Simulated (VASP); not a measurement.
# Ta2O5: X-ray absorption with a core hole, part 3 of 5

Aim: an X-ray absorption edge of Ta2O5 by the supercell core-hole method. The cell has space group P2/m, a computed entry that need not be the common form of this compound. The start is a computed cell from the Materials Project.

VASP 6.6.1, plane waves and PAW; the level of theory is named at each step.

So far. Step 2 (Relaxation): At r2SCAN, with these data sets, the largest force is down to 0.0053 eV/Å.

**4. K edge, Wyckoff site O n, full hole**

This step: supercell core-hole method, LDA, full hole; plane waves and PAW (O, Ta_pv, O) (VASP 6.6.1).

One core electron is taken from the first atom, which POSCAR lists as a species of its own, and NELECT stays that of the neutral valence shell, so the cell is charged against a background. NBANDS covers the range above the edge. The first density still holds the charge taken from the core, which is what the BRMIX lines of the log report.

File INCAR:

```
SYSTEM = Ta2O5
PREC = Accurate
ENCUT = 400
EDIFF = 1E-06
NELM = 100
ISMEAR = 0
SIGMA = 0.05
LREAL = Auto
ALGO = Normal
GGA = CA
NBANDS = 656
LASPH = .TRUE.
LWAVE = .FALSE.
LCHARG = .FALSE.
ICORELEVEL = 2
CLNT = 1
CLN = 1
CLL = 0
CLZ = 1
CH_LSPEC = .TRUE.
CH_NEDOS = 1500
CH_SIGMA = 0.5
NELECT = 416
```

File POSCAR:

```
Ta2O5
1.0
    7.6828160278      0.0000000000      0.0000000000
    0.0000000000      7.7254315000      0.0000000000
   -3.6378842890      0.0000000000     13.0579188402
O Ta O
1 16 39
Direct
    0.3309113707      0.2500000000      0.3993194340
    0.3242191352      0.0000000000      0.3956512636
    0.3242191352      0.0000000000      0.8956512636
    0.3242191352      0.5000000000      0.3956512636
    0.3242191352      0.5000000000      0.8956512636
    0.8242191352      0.0000000000      0.3956512636
    0.8242191352      0.0000000000      0.8956512636
    0.8242191352      0.5000000000      0.3956512636
    0.8242191352      0.5000000000      0.8956512636
    0.1757808648      0.0000000000      0.1043487364
    0.1757808648      0.0000000000      0.6043487364
    0.1757808648      0.5000000000      0.1043487364
    0.1757808648      0.5000000000      0.6043487364
    0.6757808648      0.0000000000      0.1043487364
    0.6757808648      0.0000000000      0.6043487364
    0.6757808648      0.5000000000      0.1043487364
    0.6757808648      0.5000000000      0.6043487364
    0.3309113707      0.2500000000      0.8993194340
    0.3309113707      0.7500000000      0.3993194340
    0.3309113707      0.7500000000      0.8993194340
    0.8309113707      0.2500000000      0.3993194340
    0.8309113707      0.2500000000      0.8993194340
    0.8309113707      0.7500000000      0.3993194340
    0.8309113707      0.7500000000      0.8993194340
    0.1690886292      0.2500000000      0.1006805660
    0.1690886292      0.2500000000      0.6006805661
    0.1690886292      0.7500000000      0.1006805660
    0.1690886292      0.7500000000      0.6006805661
    0.6690886292      0.2500000000      0.1006805660
    0.6690886292      0.2500000000      0.6006805661
    0.6690886292      0.7500000000      0.1006805660
    0.6690886292      0.7500000000      0.6006805661
    0.0946197783      0.0000000000      0.4352215941
    0.0946197783      0.0000000000      0.9352215941
    0.0946197783      0.5000000000      0.4352215941
    0.0946197783      0.5000000000      0.9352215941
    0.5946197782      0.0000000000      0.4352215941
    0.5946197782      0.0000000000      0.9352215941
    0.5946197782      0.5000000000      0.4352215941
    0.5946197782      0.5000000000      0.9352215941
    0.4053802218      0.0000000000      0.0647784059
    0.4053802218      0.0000000000      0.5647784059
    0.4053802218      0.5000000000      0.0647784059
    0.4053802218      0.5000000000      0.5647784059
    0.9053802217      0.0000000000      0.0647784059
    0.9053802217      0.0000000000      0.5647784059
    0.9053802217      0.5000000000      0.0647784059
    0.9053802217      0.5000000000      0.5647784059
    0.2500000000      0.0000000000      0.2500000000
    0.2500000000      0.0000000000      0.7500000000
    0.2500000000      0.5000000000      0.2500000000
    0.2500000000      0.5000000000      0.7500000000
    0.7500000000      0.0000000000      0.2500000000
    0.7500000000      0.0000000000      0.7500000000
    0.7500000000      0.5000000000      0.2500000000
    0.7500000000      0.5000000000      0.7500000000
```

File KPOINTS:

```
Automatic mesh
0
Gamma
2 2 2
0 0 0
```

PAW data sets: O, Ta_pv and O (PBE family, release 64).

The run is started by

```
mpirun -np 8 vasp_std
```

Output:

```text
[banner, memory and clock lines left out]
running    8 mpi-ranks, on    1 nodes
 distrk:  each k-point on    8 cores,    1 groups
 distr:  one band on    1 cores,    8 groups

 POSCAR found type information on POSCAR O TaO
 POSCAR found :  3 types and      56 ions
 [... a notice as in an earlier step ...]

 [... a notice as in an earlier step ...]

 LDA part: xc-table for (Slater(with rela. corr.)+CA(PZ))
 , standard interpolation
 POSCAR, INCAR and KPOINTS ok, starting setup
 FFT: planning ... GRIDC
 FFT: planning ... GRID_SOFT
 FFT: planning ... GRID
 WAVECAR not read
 entering main loop
       N       E                     dE             d eps       ncg     rms          rms(c)
DAV:   1     0.309790509962E+04    0.30979E+04   -0.14746E+05 10496   0.520E+02
DAV:   2    -0.578255165867E+03   -0.36762E+04   -0.34418E+04 11528   0.205E+02
DAV:   3    -0.857169987457E+03   -0.27891E+03   -0.27309E+03 12152   0.571E+01
DAV:   4    -0.859766822535E+03   -0.25968E+01   -0.25950E+01 11656   0.540E+00
DAV:   5    -0.859781021887E+03   -0.14199E-01   -0.14199E-01 11864   0.380E-01BRMIX: very serious problems
 the old and the new charge density differ
 old charge density:   417.00000 new  416.00003
    0.142E+02
DAV:   6    -0.743136197885E+03    0.11664E+03   -0.91835E+01 11760   0.212E+01    0.474E+01
DAV:   7    -0.739849501682E+03    0.32867E+01   -0.20349E+01 11448   0.582E+00    0.361E+01
DAV:   8    -0.738326393966E+03    0.15231E+01   -0.20288E+00 11648   0.284E+00    0.489E+00
DAV:   9    -0.738165549336E+03    0.16084E+00   -0.24941E-01 11496   0.102E+00    0.151E+00
DAV:  10    -0.738150715513E+03    0.14834E-01   -0.26333E-02 11880   0.234E-01    0.866E-01
DAV:  11    -0.738148261471E+03    0.24540E-02   -0.88012E-03 11632   0.138E-01    0.168E-01
DAV:  12    -0.738148267768E+03   -0.62972E-05   -0.51858E-04 11936   0.469E-02    0.834E-02
DAV:  13    -0.738148320994E+03   -0.53226E-04   -0.21151E-04 11648   0.215E-02    0.416E-02
DAV:  14    -0.738148353101E+03   -0.32107E-04   -0.22892E-05 11720   0.863E-03    0.116E-02
DAV:  15    -0.738148362872E+03   -0.97716E-05   -0.65327E-06 11600   0.361E-03    0.651E-03
DAV:  16    -0.738148364981E+03   -0.21087E-05   -0.79414E-07 10384   0.187E-03    0.272E-03
DAV:  17    -0.738148365182E+03   -0.20041E-06   -0.29578E-07  9880   0.875E-04
   1 F= -.73814837E+03 E0= -.73814837E+03  d E =-.627350E-31
 Starting Core_Hole_Spec
 Ending Core_Hole_Spec
```

Wall time 30 min (8 MPI ranks of AMD EPYC 7R43, shared host); peak memory 2.5 GiB; 4 h of CPU time.

From OUTCAR (step 4):

```text
NELECT = 416

 ion  position               nearest neighbor table
   1  0.331  0.250  0.399-   2 1.93   4 1.93
   2  0.324  0.000  0.396-  49 1.90  19 1.93   1 1.93  33 1.98  37 2.00  42 2.21  11 3.32  15 3.35

 Found      8 irreducible k-points:

   k-points           NKPTS =      8   k-points in BZ     NKDIM =      8   number of bands    NBANDS=    656

 the core state eigenenergies are
   1-  1s   -571.2819
   2-  1s -67338.5934  2s -11564.4182  2p -10131.5907  3s  -2645.8665  3p  -2219.9079
       3d  -1723.6610  4s   -535.8092  4p   -396.1142  4d   -217.4923  4f    -20.0761
       5s    -68.0668
   3-  1s -67337.1010  2s -11562.9358  2p -10130.1073  3s  -2644.3932  3p  -2218.4345
       3d  -1722.1867  4s   -534.3499  4p   -394.6564  4d   -216.0365  4f    -18.6274
       5s    -66.6454
   4-  1s -67338.5934  2s -11564.4182  2p -10131.5907  3s  -2645.8665  3p  -2219.9079
       3d  -1723.6610  4s   -535.8092  4p   -396.1142  4d   -217.4923  4f    -20.0761
       5s    -68.0668
   5-  1s -67337.1010  2s -11562.9358  2p -10130.1073  3s  -2644.3932  3p  -2218.4345
       3d  -1722.1867  4s   -534.3499  4p   -394.6564  4d   -216.0365  4f    -18.6274
       5s    -66.6454
   6-  1s -67337.6108  2s -11563.4463  2p -10130.6177  3s  -2644.9051  3p  -2218.9464
       3d  -1722.6984  4s   -534.8639  4p   -395.1706  4d   -216.5510  4f    -19.1429
       5s    -67.1647
   7-  1s -67337.0974  2s -11562.9322  2p -10130.1036  3s  -2644.3896  3p  -2218.4309
       3d  -1722.1831  4s   -534.3463  4p   -394.6528  4d   -216.0329  4f    -18.6238
       5s    -66.6419
   8-  1s -67337.6108  2s -11563.4463  2p -10130.6177  3s  -2644.9051  3p  -2218.9464
       3d  -1722.6984  4s   -534.8639  4p   -395.1706  4d   -216.5510  4f    -19.1429
       5s    -67.1647
   9-  1s -67337.0974  2s -11562.9322  2p -10130.1036  3s  -2644.3896  3p  -2218.4309
       3d  -1722.1831  4s   -534.3463  4p   -394.6528  4d   -216.0329  4f    -18.6238
       5s    -66.6419
  10-  1s -67337.3956  2s -11563.2312  2p -10130.4026  3s  -2644.6885  3p  -2218.7298
       3d  -1722.4820  4s   -534.6451  4p   -394.9515  4d   -216.3316  4f    -18.9224
       5s    -66.9398
  11-  1s -67337.4094  2s -11563.2439  2p -10130.4154  3s  -2644.7031  3p  -2218.7444
       3d  -1722.4963  4s   -534.6624  4p   -394.9691  4d   -216.3495  4f    -18.9418
       5s    -66.9650
  12-  1s -67337.3956  2s -11563.2312  2p -10130.4026  3s  -2644.6885  3p  -2218.7298
       3d  -1722.4820  4s   -534.6451  4p   -394.9515  4d   -216.3316  4f    -18.9224
       5s    -66.9398
  13-  1s -67337.4094  2s -11563.2439  2p -10130.4154  3s  -2644.7031  3p  -2218.7444
       3d  -1722.4963  4s   -534.6624  4p   -394.9691  4d   -216.3495  4f    -18.9418
       5s    -66.9650
  14-  1s -67337.2042  2s -11563.0394  2p -10130.2109  3s  -2644.4970  3p  -2218.5383
       3d  -1722.2905  4s   -534.4539  4p   -394.7604  4d   -216.1406  4f    -18.7316
[...]
55-  1s   -504.3892
  56-  1s   -504.2180

 E-fermi :   1.3452

 k-point     1 :       0.0000    0.0000    0.0000
  band No.  band energies     occupation
    ...
    204       0.3190      2.00000
    205       0.5115      2.00000
    206       0.5361      2.00000
    207       0.8348      2.00000
    208       0.9363      2.00000
    209       2.1994      0.00000
    210       2.5592      0.00000
    211       3.0083      0.00000
    212       3.0375      0.00000
    213       3.1935      0.00000
    ...

 k-point     2 :       0.5000    0.0000    0.0000
  band No.  band energies     occupation
    ...
    204       0.2991      2.00000
    205       0.4008      2.00000
    206       0.4883      2.00000
    207       0.6438      2.00000
    208       0.6742      2.00000
    209       2.4444      0.00000
    210       2.7492      0.00000
    211       3.1374      0.00000
    212       3.2568      0.00000
    213       3.2752      0.00000
    ...

  Total      -59.1532681    -49.3420068    -61.7525249      0.0000000      0.0000000     -0.8005374
  in kB     -122.2847165   -102.0023661   -127.6580355      0.0000000      0.0000000     -1.6549126
  external PRESSURE =    -117.3150394 kB  Pullay stress =       0.0000000 kB

 POSITION                                       TOTAL-FORCE (eV/Angst)
 -----------------------------------------------------------------------------------
      1.08965      1.93136      5.21428         0.070585      0.000000      0.125983
      1.05158      0.00000      5.16638        -0.037065     -5.136453      0.140054
     -0.76736      0.00000     11.69534         0.020747     -0.003036      0.229661
      1.05158      3.86272      5.16638        -0.037065      5.136453      0.140054
     -0.76736      3.86272     11.69534         0.020747      0.003036      0.229661
      4.89299      0.00000      5.16638        -0.060232     -0.112825     -0.366302
      3.07405      0.00000     11.69534        -0.125728     -0.003140      0.229795
      4.89299      3.86272      5.16638        -0.060232      0.112825     -0.366302
      3.07405      3.86272     11.69534        -0.125728      0.003140      0.229795
      0.97088      0.00000      1.36258         0.030294     -0.059419     -1.726473
     -0.84806      0.00000      7.89154        -0.362035     -0.123283      1.061950
      0.97088      3.86272      1.36258         0.030294      0.059419     -1.726473
     -0.84806      3.86272      7.89154        -0.362035      0.123283      1.061950
      4.81229      0.00000      1.36258         0.064772     -0.023530     -0.707934
      2.99335      0.00000      7.89154         0.469384     -0.128462      1.044907
      4.81229      3.86272      1.36258         0.064772      0.023530     -0.707934
      2.99335      3.86272      7.89154         0.469384      0.128462      1.044907
     -0.72929      1.93136     11.74324         0.017783      0.000000      0.050498
      1.08965      5.79407      5.21428        -0.107562      0.000000     -0.110873
     -0.72929      5.79407     11.74324         0.018411      0.000000      0.049978
      4.93106      1.93136      5.21428         0.055918      0.000000      0.126921
      3.11212      1.93136     11.74324         0.050391      0.000000      0.051431
      4.93106      5.79407      5.21428         0.056114      0.000000      0.149613
      3.11212      5.79407     11.74324         0.049656      0.000000      0.050745
      0.93281      1.93136      1.31468        -0.019732      0.000000      0.256326
     -0.88613      1.93136      7.84364         0.082010      0.000000     -0.330892
      0.93281      5.79407      1.31468        -0.020953      0.000000      0.247362
     -0.88613      5.79407      7.84364         0.053531      0.000000     -0.283481
      4.77422      1.93136      1.31468        -0.040418      0.000000      0.047058
      2.95528      1.93136      7.84364        -0.158534      0.000000     -0.336469
      4.77422      5.79407      1.31468        -0.038552      0.000000      0.039101
      2.95528      5.79407      7.84364        -0.124054      0.000000     -0.283294
     -0.85634      0.00000      5.68309         1.058615      0.363310     -0.375629
     -2.67528      0.00000     12.21205         0.009667      0.002264      0.326481
     -0.85634      3.86272      5.68309         1.058615     -0.363310     -0.375629
     -2.67528      3.86272     12.21205         0.009667     -0.002264      0.326481
      2.98507      0.00000      5.68309        -1.055874      0.379001     -0.360566
      1.16613      0.00000     12.21205         0.008173      0.000861      0.180456
[...]
-----------------------------------------------------------------------------------
    total drift:                                0.000357      0.000000      0.000194

  FREE ENERGIE OF THE ION-ELECTRON SYSTEM (eV)
  ---------------------------------------------------
  free  energy   TOTEN  =      -738.1483651815 eV

  energy  without entropy=     -738.1483651815  energy(sigma->0) =     -738.14836518

[... 7 parts as in an earlier step ...]

[... 4 further parts left out ...]
```

Numbers from this step:

```
free energy (TOTEN) : -738.1484 eV
Fermi energy        : 1.345 eV
```

The imaginary dielectric function times 10^5 has structure finer than the step of the table below, so its rows give means over 2 eV, whole bins alone (the curve runs from 513 to 558 eV). Peaks (eV: height): xx 519.5: 6.85, 527.1: 3.83, 530.5: 2.76, 537.8: 3.47, 540.6: 3.55, 550.3: 3.24; yy 523.7: 10.6, 526.0: 8.38, 528.2: 10.6, 550.5: 1.69; zz 519.5: 6.76, 527.7: 4.38, 536.8: 3.09, 547.1: 3.34.

Smoothed further by a Gaussian, to a width of roughly 1 to 1.2 eV in all; heights scale with one over the cell volume; the energy axis is the program's own, and the fall at its high end is where NBANDS ends. Table of imaginary dielectric function times 10^5 by photon energy; means over each step:

```csv
photon energy (eV),xx,yy,zz
516,0.0435,0.0251,0.0307
518,3.97,0.123,3.79
520,4.00,0.105,4.06
522,0.700,1.34,0.763
524,1.18,7.87,1.28
526,2.79,7.52,2.60
528,3.11,8.37,3.85
530,2.20,3.54,1.72
532,1.53,1.34,1.31
534,1.59,0.644,1.91
536,1.82,0.584,2.09
538,3.12,0.868,2.04
540,2.82,0.603,2.10
542,1.63,0.610,1.58
544,1.00,0.744,1.72
546,1.13,0.802,2.22
548,1.61,1.19,3.06
550,2.93,1.52,2.30
552,0.785,0.486,0.627
554,4.2e-4,6.7e-4,3.1e-4
```

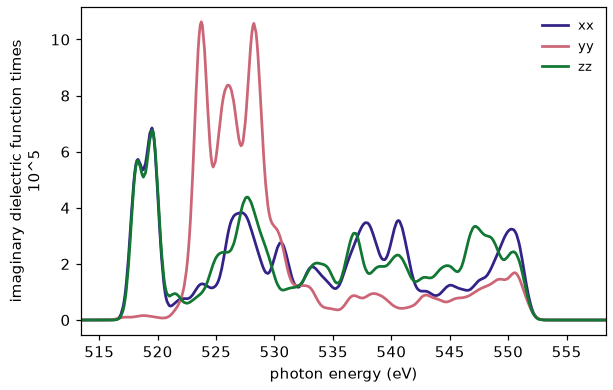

Imaginary dielectric function times 10^5, plotted against photon energy.

The smoothed xx curve reaches a tenth of its top at about 517 eV.

(Part 3 of 5 ends here.)

[Lines on the potential files, build, host, timing and source positions are cut from VASP's logs without a mark.]

[Logs are printed without paths, hosts, clocks, repeated set-up lines and the standing remarks that a program may print on its own settings, such as how far it seeks lower states.]

[Hosts, paths, dates, database ids (printed as entryN), source tags and the programs' standing remarks are cut or masked in the printed files.]
